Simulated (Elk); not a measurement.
ZnAg

```yaml
crystal:
  lattice:
    - [3.15600, 0.00000, 0.00000]
    - [0.00000, 3.15600, 0.00000]
    - [0.00000, 0.00000, 3.15600]
  atoms:
    - { symbol: Ag, position: [0.00000, 0.00000, 0.00000] }
    - { symbol: Zn, position: [0.50000, 0.50000, 0.50000] }
```

Space group Pm-3m.

These are results of Elk Kohn-Sham DFT of a periodic cell, PBE, APW+lo converged in Elk 11.2.3 (patched build), not measurements.

What will maps of the electron density and electron localisation function show?

Answer. Zn–Ag (2.73 Å): ρ at the midpoint is about 0.24 e/Å³; the ELF is about 0.20 at the midpoint; no localised pair shows between them.

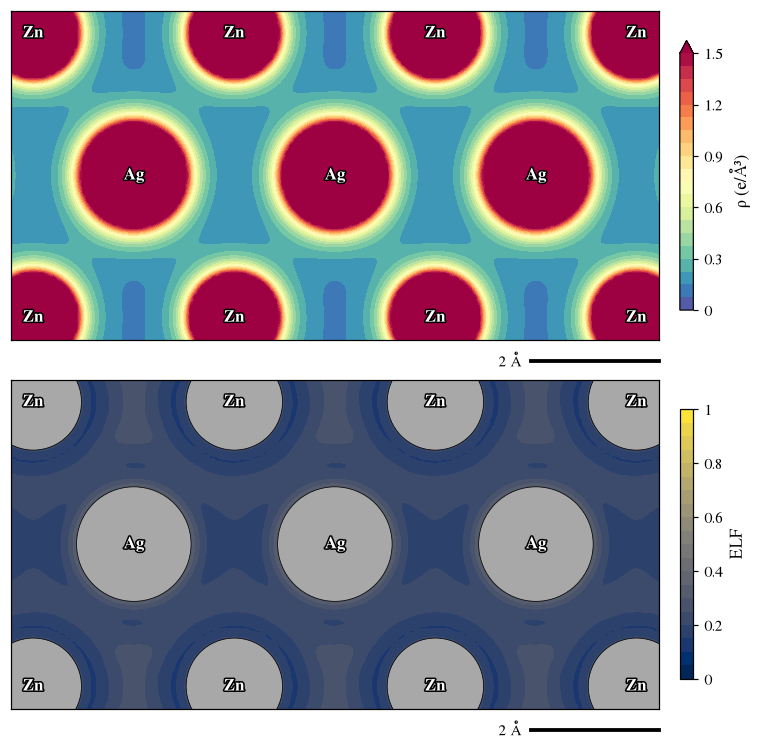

Computed electron density and electron localisation function on the (011̄) plane of the conventional cell, in this order. Grey discs cover the atomic cores in the ELF map. 

The calculation treats all electrons.

The PBE single point behind this (2 atoms in its input) took 24 s on 4 threads of Arm Neoverse V2. The command was `OMP_NUM_THREADS=4 elk`. The host was shared with other jobs.
